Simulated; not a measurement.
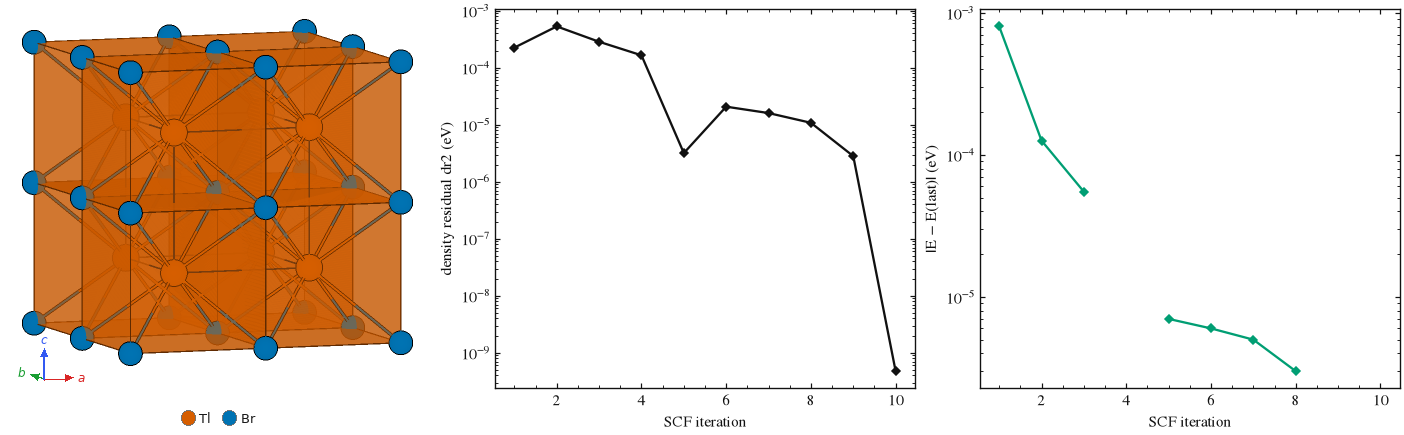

Beside the plot: the structure in its conventional cell.

The plot shows the SCF iterations of a calculation: density residual dr2, distance of the Harris–Foulkes energy from its last value. Energy differences below 3 × 10⁻⁶ eV aren't drawn. The starting density is a sum of atomic densities corrected by a trained network, so the first residual is already small.

- system: TlBr (P4/mmm, 2 atoms in the cell; z stretched by −1 % at fixed volume)
- method: DFT, PBE, PAW with the program's default frozen-core files, scalar-relativistic; cutoff 420 eV, 8×8×8 k-mesh, Fermi–Dirac smearing of 0.03 eV

### Was self-consistency reached?

Converged, in 10 iterations. The residual falls unevenly and jumps up by a factor of two or more twice on the way down.

The run behind this (2 atoms in its input) took 6.8 s on one thread (processor not recorded). The program was a development build.
